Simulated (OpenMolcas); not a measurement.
**Co³⁺ among point charges: CASSCF and CASPT2 levels and susceptibility**

How does a field of 6 point charges split the states of Co³⁺, and what χT follows?

The numbers are computed with OpenMolcas 26.06 (state-averaged CASSCF and CASPT2, spin-orbit coupling by RASSI with atomic mean-field integrals), except any that are marked as measured or tabulated.

### Step 1. The system

```
Species                           : Co³⁺ (cobalt, Z = 27, 24 electrons)
Basis                             : ANO-RCC-VDZP [5s4p2d1f], 34 functions
Scalar Hamiltonian                : DKH2, point nucleus
Inactive shells                   : 1s 2s 2p 3s 3p
Active space                      : 6 electrons in 5 orbitals (3d)
Some configurations of this space : 3d6
Orbitals                          : optimised for each spin and parity, averaged over all roots
```

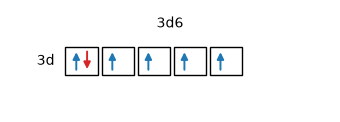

The shells outside the core, filled by Hund's rule for the drawing.

The ion sits among 6 point charges of -2 e arranged as an octahedron (Oh), 2.25 Å from the ion.

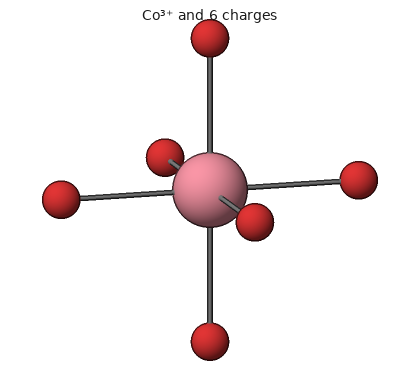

The ion and the point charges (red).

Each step is its own input file, run in one work folder so that later steps find the files of earlier ones. Labels, J, g values, rates, χT and fits are worked out afterwards by a script from the matrices that RASSI stores. The input lists half of the charges; inversion (Group=XYZ) makes the rest.

### Step 2. One- and two-electron integrals

File a.inp:

```
&GATEWAY
Coord
1

Co 0.0 0.0 0.0
Basis=ANO-RCC-VDZP
Group=XYZ
NoMove
AngMom=0.0 0.0 0.0
AMFI
XField
3 Angstrom 0
2.250000 0.000000 0.000000 -2.000000
0.000000 2.250000 0.000000 -2.000000
0.000000 0.000000 2.250000 -2.000000
&SEWARD
```

The program printed:

```text
Basis set label: CO.ANO-RCC...5S4P2D1F.

      Electronic valence basis set:
      ------------------
      Associated Effective Charge  27.000000 au
      Associated Actual Charge     27.000000 au
      Nuclear Model: Point charge

      Shell  nPrim  nBasis  Cartesian Spherical Contaminant
         s      21       5        X
         p      15       4        X
         d      10       2                 X
         f       6       1                 X
                  Relativistic Douglas-Kroll-Hess integrals:
                    - DKH order of Hamiltonian: 2
                    - DKH order of Properties : 0
                  Atomic mean-field integrals
```

### Step 3. Reference wave functions, quintets of even parity, 5 roots

File a.inp:

```
&RASSCF
FileOrb=start.orb
Symmetry=1
Spin=5
nActEl=6 0 0
Inactive=3 6
Ras2=5 0
CIRoot=5 5 1
SDav=5
CIMx=300
Iter=120 100
PrWF=0.3
OrbListing=Nothing
MaxOrb=0
>>> COPY $Project.JobIph JOB001
```

start.orb holds the contracted functions of the basis, ordered by shell, or the orbitals of the step before.

The program printed (excerpt; [...] marks lines left out):

```text
[...]
      Number of active orbitals                  5
[...]
      Spin quantum number                      2.0
[...]
      Active orbitals                            5   0
[...]
      Number of CSFs                             5
      Number of root(s) required                 5
[...]
      Convergence after  8 iterations
[...]
      Natural orbitals and occupation numbers for root  1
      sym 1:   1.000000   1.000000   1.000000   2.000000   1.000000
      Natural orbitals and occupation numbers for root  2
      sym 1:   2.000000   1.000000   1.000000   1.000000   1.000000
      Natural orbitals and occupation numbers for root  3
      sym 1:   1.000000   2.000000   1.000000   1.000000   1.000000
::    RASSCF root number  1 Total energy:  -1398.31637143
::    RASSCF root number  2 Total energy:  -1398.31637143
::    RASSCF root number  3 Total energy:  -1398.31637143
::    RASSCF root number  4 Total energy:  -1398.30638564
::    RASSCF root number  5 Total energy:  -1398.30638564
```

### Step 4. CASSCF: triplets of even parity, 45 roots

File a.inp:

```
&RASSCF
FileOrb=start.orb
Symmetry=1
Spin=3
nActEl=6 0 0
Inactive=3 6
Ras2=5 0
CIRoot=45 45 1
SDav=45
CIMx=300
Iter=120 100
PrWF=0.3
OrbListing=Nothing
MaxOrb=0
>>> COPY $Project.JobIph JOB002
```

The program printed (excerpt; [...] marks lines left out):

```text
[...]
      Number of active orbitals                  5
[...]
      Spin quantum number                      1.0
[...]
      Active orbitals                            5   0
[...]
      Number of CSFs                            45
      Number of root(s) required                45
[...]
      Convergence after  7 iterations
[...]
      Natural orbitals and occupation numbers for root  1
      sym 1:   1.622026   1.362061   0.865106   1.520011   0.630797
      Natural orbitals and occupation numbers for root  2
      sym 1:   1.620222   1.488605   0.814383   1.396964   0.679826
      Natural orbitals and occupation numbers for root  3
      sym 1:   1.318331   1.621616   0.562539   1.560970   0.936544
::    RASSCF root number  1 Total energy:  -1398.20224385
::    RASSCF root number  2 Total energy:  -1398.20224385
::    RASSCF root number  3 Total energy:  -1398.20224385
[...]
::    RASSCF root number 27 Total energy:  -1398.16087600
::    RASSCF root number 28 Total energy:  -1398.16087600
::    RASSCF root number 29 Total energy:  -1398.16087600
::    RASSCF root number 30 Total energy:  -1398.16038847
```

### Step 5. Reference wave functions, singlets of even parity, 50 roots

File a.inp:

```
&RASSCF
FileOrb=start.orb
Symmetry=1
Spin=1
nActEl=6 0 0
Inactive=3 6
Ras2=5 0
CIRoot=50 50 1
SDav=50
CIMx=300
Iter=120 100
PrWF=0.3
OrbListing=Nothing
MaxOrb=0
>>> COPY $Project.JobIph JOB003
```

The program printed (excerpt; [...] marks lines left out):

```text
[...]
      Number of active orbitals                  5
[...]
      Spin quantum number                      0.0
[...]
      Active orbitals                            5   0
[...]
      Number of CSFs                            50
      Number of root(s) required                50
[...]
      Convergence after  7 iterations
[...]
      Natural orbitals and occupation numbers for root  1
      sym 1:   1.824426   1.824426   0.263361   1.824426   0.263361
      Natural orbitals and occupation numbers for root  2
      sym 1:   1.207530   1.876796   0.441942   1.666005   0.807726
      Natural orbitals and occupation numbers for root  3
      sym 1:   1.873444   1.040626   0.970261   1.835368   0.280301
::    RASSCF root number  1 Total energy:  -1398.15027051
::    RASSCF root number  2 Total energy:  -1398.14596630
::    RASSCF root number  3 Total energy:  -1398.14596630
[...]
::    RASSCF root number 27 Total energy:  -1398.07761995
::    RASSCF root number 28 Total energy:  -1398.07761995
::    RASSCF root number 29 Total energy:  -1398.04809276
::    RASSCF root number 30 Total energy:  -1398.04646181
```

### Step 6. RASSI: spin-orbit coupling between the states

File a.inp:

```
&RASSI
NrOfJobIphs=3 5 45 50
1 2 3 4 5
1 2 3 4 5 6 7 8 9 10 11 12 13 14 15 16 17 18 19 20 21 22 23 24 25 26 27
28 29 30 31 32 33 34 35 36 37 38 39 40 41 42 43 44 45
1 2 3 4 5 6 7 8 9 10 11 12 13 14 15 16 17 18 19 20 21 22 23 24 25 26 27
28 29 30 31 32 33 34 35 36 37 38 39 40 41 42 43 44 45 46 47 48 49 50
IphNames
JOB001
JOB002
JOB003
EJob
SpinOrbit
DIPRint=1.0
SOCoupling=1000.0
Subsets=2
Property=9
'ANGMOM' 1 'ANGMOM' 2 'ANGMOM' 3 'MLTPL  1' 1 'MLTPL  1' 2 'MLTPL  1' 3
'AMFI' 1 'AMFI' 2 'AMFI' 3
SOProperty=3
'ANGMOM' 1 'ANGMOM' 2 'ANGMOM' 3
```

The program printed:

```text
SPIN-FREE ENERGIES:
  (Shifted by EMIN (a.u.) =      -1398.3163714256)

 SF State       Relative EMIN(au)   Rel lowest level(eV)    D:o, cm**(-1)      L_eff

     1             0.0000000000        0.0000000000              0.0000         2.0
     2             0.0000000000        0.0000000000              0.0000         2.0
     3             0.0000000000        0.0000000000              0.0000         2.0
     4             0.0099857830        0.2717269976           2191.6260         2.0
     5             0.0099857830        0.2717269976           2191.6260         2.0
     6             0.1141275744        3.1055695085          25048.1073         4.8
     7             0.1141275744        3.1055695085          25048.1073         4.8
     8             0.1141275744        3.1055695085          25048.1073         4.8
     9             0.1170127629        3.1840794873          25681.3330         4.9
    10             0.1170127629        3.1840794873          25681.3330         4.9
    11             0.1170127629        3.1840794873          25681.3330         4.9
    12             0.1219058374        3.3172268264          26755.2387         4.7
    13             0.1219058374        3.3172268264          26755.2387         4.7
    14             0.1219058374        3.3172268264          26755.2387         4.7
    15             0.1234002673        3.3578923367          27083.2282         5.0
    16             0.1234002673        3.3578923367          27083.2282         5.0
    17             0.1319427955        3.5903463719          28958.0964         2.3
    18             0.1319427955        3.5903463719          28958.0964         2.3
    19             0.1319427955        3.5903463719          28958.0964         2.3
    20             0.1380166795        3.7556251736          30291.1598         3.2
    21             0.1380166795        3.7556251736          30291.1598         3.2
    22             0.1380166795        3.7556251736          30291.1598         3.2
    23             0.1403491142        3.8190939559          30803.0701         3.2
    24             0.1403491142        3.8190939559          30803.0701         3.2
    25             0.1403491142        3.8190939559          30803.0701         3.2
    26             0.1405548969        3.8246935892          30848.2342         3.0
    27             0.1470499295        4.0014324288          32273.7291         3.9
    28             0.1470499295        4.0014324288          32273.7291         3.9
    29             0.1470499295        4.0014324288          32273.7291         3.9
    30             0.1518013549        4.1307252997          33316.5464         4.0
    31             0.1518013549        4.1307252997          33316.5464         4.0
    32             0.1554954241        4.2312460437          34127.3009         3.8
    33             0.1554954241        4.2312460437          34127.3009         3.8
    34             0.1554954241        4.2312460437          34127.3009         3.8
    35             0.1559829539        4.2445124073          34234.3013         4.0
    51             0.1661009194        4.5198362733          36454.9381         5.5
    52             0.1704051220        4.6369595942          37399.6013         5.7
    53             0.1704051220        4.6369595942          37399.6013         5.7
    54             0.1704051220        4.6369595942          37399.6013         5.7
    55             0.1746133613        4.7514716190          38323.2031         6.0
Eigenvalues of complex Hamiltonian:
   -----------------------------------
  (Shifted by EMIN (a.u.) =      -1398.3163714256)

 SO State       Relative EMIN(au)   Rel lowest level(eV)    D:o, cm**(-1)     J-value

     1            -0.0025023344        0.0000000000              0.0000         3.1
     2            -0.0025023344        0.0000000000              0.0000         3.0
     3            -0.0025023344        0.0000000000              0.0000         3.2
     4            -0.0014862190        0.0276499089            223.0116         3.0
     5            -0.0014862190        0.0276499089            223.0116         2.8
     6            -0.0012755079        0.0333836511            269.2573         3.1
     7            -0.0012755079        0.0333836511            269.2573         3.0
     8            -0.0012755079        0.0333836511            269.2573         2.3
     9            -0.0001114637        0.0650589064            524.7355         2.7
    10             0.0006799891        0.0865954351            698.4393         2.4
    11             0.0006799891        0.0865954351            698.4393         2.1
    12             0.0006799891        0.0865954351            698.4393         2.1
    13             0.0011230007        0.0986503935            795.6691         2.1
    14             0.0011230007        0.0986503935            795.6691         2.1
    15             0.0011230007        0.0986503935            795.6691         1.7
    16             0.0098549627        0.3362591862           2712.1132         2.4
    17             0.0101062488        0.3430970272           2767.2641         2.2
    18             0.0101062488        0.3430970272           2767.2641         2.2
    19             0.0101062488        0.3430970272           2767.2641         2.1
    20             0.0103341851        0.3492994925           2817.2904         1.8
    21             0.0103341851        0.3492994925           2817.2904         2.2
    22             0.0106463312        0.3577934185           2885.7985         1.4
    23             0.0106463312        0.3577934185           2885.7985         1.9
    24             0.0106463312        0.3577934185           2885.7985         1.9
    25             0.0109347140        0.3656407138           2949.0912         1.5
    26             0.1126832733        3.1343600617          25280.3188         5.4
    27             0.1126832733        3.1343600617          25280.3188         3.4
    28             0.1128712720        3.1394757665          25321.5797         5.0
    29             0.1128712720        3.1394757665          25321.5797         5.0
    30             0.1128712720        3.1394757665          25321.5797         3.1
    31             0.1145140459        3.1841779233          25682.1269         3.7
    32             0.1145140459        3.1841779233          25682.1269         3.7
    33             0.1145140459        3.1841779233          25682.1269         4.0
    34             0.1146533293        3.1879680155          25712.6961         3.3
    35             0.1155077987        3.2112193123          25900.2305         4.8
    36             0.1161940644        3.2298935560          26050.8484         4.4
    37             0.1161940644        3.2298935560          26050.8484         4.4
    38             0.1161940644        3.2298935560          26050.8484         4.2
    39             0.1171389085        3.2556040712          26258.2177         3.9
    40             0.1171389085        3.2556040712          26258.2177         3.9
    41             0.1171389085        3.2556040712          26258.2177         3.0
Weights of the five most important spin-orbit-free states for each spin-orbit state.

 SO State  Total energy (au)           Spin-free states, spin, and weights
 -------------------------------------------------------------------------------------------------------
    1        -0.002502       3 2.0  0.3718    2 2.0  0.3086    1 2.0  0.3046    5 2.0  0.0072    4 2.0  0.0063
    2        -0.002502       2 2.0  0.3626    1 2.0  0.3201    3 2.0  0.3024    5 2.0  0.0090    4 2.0  0.0045
    3        -0.002502       1 2.0  0.3603    2 2.0  0.3139    3 2.0  0.3108    4 2.0  0.0095    5 2.0  0.0040
    4        -0.001486       3 2.0  0.5698    2 2.0  0.2063    1 2.0  0.1749    5 2.0  0.0237    4 2.0  0.0237
    5        -0.001486       1 2.0  0.4592    2 2.0  0.4277    3 2.0  0.0642    5 2.0  0.0237    4 2.0  0.0237
    6        -0.001276       2 2.0  0.4409    3 2.0  0.4150    1 2.0  0.1011    4 2.0  0.0309    5 2.0  0.0107
    7        -0.001276       3 2.0  0.4475    2 2.0  0.3423    1 2.0  0.1672    4 2.0  0.0249    5 2.0  0.0167
    8        -0.001276       1 2.0  0.6887    2 2.0  0.1738    3 2.0  0.0945    5 2.0  0.0350    4 2.0  0.0066
    9        -0.000111       2 2.0  0.2956    3 2.0  0.2956    1 2.0  0.2956    4 2.0  0.0556    5 2.0  0.0556
   10         0.000680       3 2.0  0.4354    2 2.0  0.4247    1 2.0  0.0974    5 2.0  0.0402    4 2.0  0.0009
   11         0.000680       1 2.0  0.4343    2 2.0  0.3212    3 2.0  0.2022    4 2.0  0.0301    5 2.0  0.0110
   12         0.000680       1 2.0  0.4259    3 2.0  0.3200    2 2.0  0.2117    4 2.0  0.0306    5 2.0  0.0105
```

These steps: 19 s of run time, 1 thread, shared host.

States without spin-orbit coupling:

```tsv
state	degeneracy	E (cm-1)	free-ion L (%)
5T2	3	0	D (100)
5E	2	2192	D (100)
3T1	3	25048	H (91)
3T2	3	25681	H (96)
3T1	3	26755	H (82)
3E	2	27083	H (98)
3T1	3	28958	P (73)
3T2	3	30291	F (87)
3T1	3	30803	F (66)
3A2	1	30848	F (100)
3T2	3	32274	G (90)
3E	2	33317	G (98)
3T1	3	34127	G (88)
3A1	1	34234	G (100)
1A1	1	36455	I (70)
1T1	3	37400	I (83)
1T2	3	38323	I (98)
1E	2	39764	I (66)
1A2	1	39856	I (100)
1T2	3	40087	I (94)
1A1	1	40491	G (66)
1T1	3	41004	G (83)
1E	2	41565	G (66)
3T2	3	42203	D (99)
```

With spin-orbit coupling:

```json
{"E (cm-1)": "0.0", "Degeneracy": "3", "Label": "T2", "2S+1": "5"}
{"E (cm-1)": "223.0", "Degeneracy": "2", "Label": "E", "2S+1": "5"}
{"E (cm-1)": "269.3", "Degeneracy": "3", "Label": "T1", "2S+1": "5"}
{"E (cm-1)": "524.7", "Degeneracy": "1", "Label": "A1", "2S+1": "5"}
{"E (cm-1)": "698.4", "Degeneracy": "3", "Label": "T1", "2S+1": "5"}
{"E (cm-1)": "795.7", "Degeneracy": "3", "Label": "T2", "2S+1": "5"}
{"E (cm-1)": "2712", "Degeneracy": "1", "Label": "A2", "2S+1": "5"}
{"E (cm-1)": "2767", "Degeneracy": "3", "Label": "T2", "2S+1": "5"}
{"E (cm-1)": "2817", "Degeneracy": "2", "Label": "E", "2S+1": "5"}
{"E (cm-1)": "2886", "Degeneracy": "3", "Label": "T1", "2S+1": "5"}
{"E (cm-1)": "2949", "Degeneracy": "1", "Label": "A1", "2S+1": "5"}
{"E (cm-1)": "25280", "Degeneracy": "2", "Label": "E", "2S+1": "3"}
{"E (cm-1)": "25322", "Degeneracy": "3", "Label": "T2", "2S+1": "3"}
{"E (cm-1)": "25682", "Degeneracy": "3", "Label": "T1", "2S+1": "3"}
{"E (cm-1)": "25713", "Degeneracy": "1", "Label": "A1", "2S+1": "3"}
{"E (cm-1)": "25900", "Degeneracy": "1", "Label": "A2", "2S+1": "3"}
{"E (cm-1)": "26051", "Degeneracy": "3", "Label": "T2", "2S+1": "3"}
{"E (cm-1)": "26258", "Degeneracy": "3", "Label": "T1", "2S+1": "3"}
{"E (cm-1)": "26344", "Degeneracy": "2", "Label": "E", "2S+1": "3"}
{"E (cm-1)": "27067", "Degeneracy": "3", "Label": "T1", "2S+1": "3"}
{"E (cm-1)": "27068", "Degeneracy": "1", "Label": "A1", "2S+1": "3"}
{"E (cm-1)": "27126", "Degeneracy": "3", "Label": "T2", "2S+1": "3"}
{"E (cm-1)": "27225", "Degeneracy": "2", "Label": "E", "2S+1": "3"}
{"E (cm-1)": "27546", "Degeneracy": "3", "Label": "T1", "2S+1": "3"}
```

The table of states holds 24 of 43 computed; the rest, higher up, is left out.

Powder χT (cm³ K/mol): 3.42 at 2 K, 3.45 at 5 K, 3.50 at 10 K, 3.61 at 20 K, 3.92 at 50 K, 4.33 at 100 K, 4.55 at 150 K, 4.65 at 200 K, 4.68 at 250 K, 4.69 at 300 K.

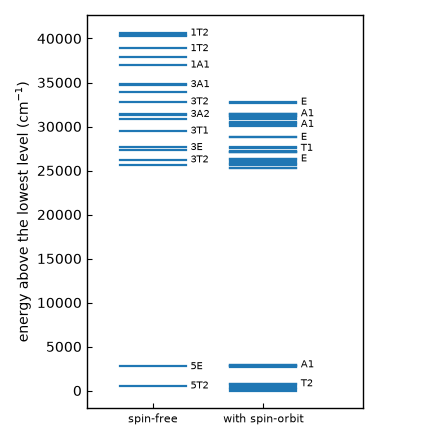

The states in the field without (left) and with (right) spin-orbit coupling.

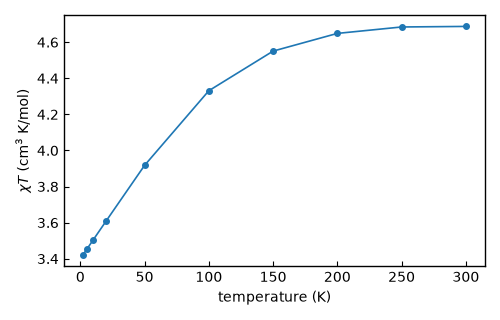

χT against temperature.

Orbitals of the lowest block (energies include the constant potential of the surroundings):

```tsv
shell	space	energy (hartree)	mean occupation	⟨r²⟩ (bohr²)
1s	inactive	-284.3308	2.000	0.00421
2s	inactive	-34.0538	2.000	0.0762
2p	inactive	-28.8240	6.000	0.0618
3s	inactive	-3.2101	2.000	0.689
3p	inactive	-1.6083	6.000	0.770
3d	RAS2		6.000	1.13
```

[end of part 1 of 2]

Of two timed runs behind this, the shorter took 3.8 s of wall time and the longer 19 s, on one thread (processor not recorded).
